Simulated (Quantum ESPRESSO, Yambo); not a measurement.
Two runs on PbSe (Clausthalite).

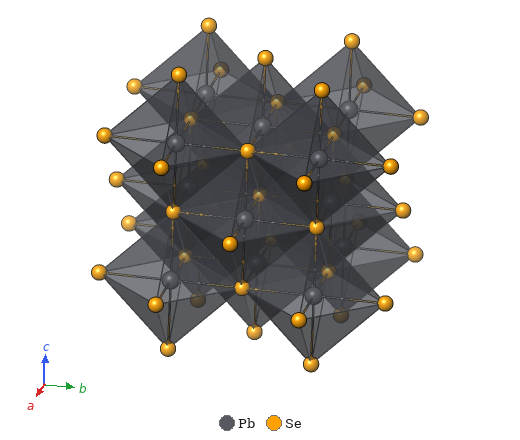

The structure (lead dark grey, selenium orange). Some periodic images of atoms are drawn too.

The structure is cubic, space group Fm-3m (No. 225). The conventional cell has a = 6.121 Å, b = 6.121 Å, c = 6.121 Å, α = 90.00°, β = 90.00°, γ = 90.00°. Nearest to Pb lie 6 Se at 3.06 Å. Se has 6 Pb at 3.06 Å nearest. Farther neighbours and most contacts between anions are not listed.

```xyz
2
Lattice="0.0000 3.0607 3.0607 3.0606 0.0000 3.0606 3.0606 3.0607 0.0000" Properties=species:S:1:pos:R:3 pbc="T T T"
Pb    0.0000    0.0000    0.0000
Se    3.0606    3.0606    3.0606
```

The cell and positions come from the Crystallography Open Database and are kept as given unless a step says otherwise. Spin-orbit coupling is left out unless a run names it.

The first (Yambo, G0W0 on PBE, norm-conserving files, 4×4×4 mesh, 107 bands, screening to 149.7 eV, Godby-Needs plasmon pole) moved the gap on the mesh from 0.30 eV to 0.32 eV.

What gap does the second give (Yambo, evGW0 on PBE, norm-conserving files, 4×4×4 mesh, 107 bands, screening to 149.7 eV, Godby-Needs plasmon pole, carried to self-consistency)?

0.34 eV, that is +0.02 eV from the first. Updating the levels in G widens the gap a little.

The 4×4×4 mesh is coarse for this cell, which bears on the long-range parts of exchange and screening.

Where an edge is built on 6p states of lead, bismuth or thallium, scalar-relativistic gaps usually stand too wide, by a few tenths to over one eV.

Wall times in the study that this comes from, which may hold more runs than are used here (PBE, PbSe, 2 atoms, cutoff 104 Ry), all on 4 MPI ranks of Arm Neoverse V1, shared host:

| program | run | k-mesh | bands | wall time |
| --- | --- | --- | --- | --- |
| Quantum ESPRESSO's pw.x | SCF | 6×6×6 | – | 18 s |
| Quantum ESPRESSO's pw.x | states at fixed density | 4×4×4 | 107 | 14 s |

Each time is that of one step. Some steps read the files of earlier runs, which need not all be listed here.

[Paths, hosts, dates, memory and timing lines, banners, echoed tables and standing remarks are left out of the program output.]

[Logs are printed without paths, hosts, clocks, repeated set-up lines and the standing remarks that a program may print on its own settings, such as how far it seeks lower states.]

[Runs of the session that timed out or met a known fault of the program may be left out.]

[Hosts, paths, dates, database ids (printed as entryN), source tags and the programs' standing remarks are cut or masked in the printed files.]

[This study's Quantum ESPRESSO runs used version 7.5.]
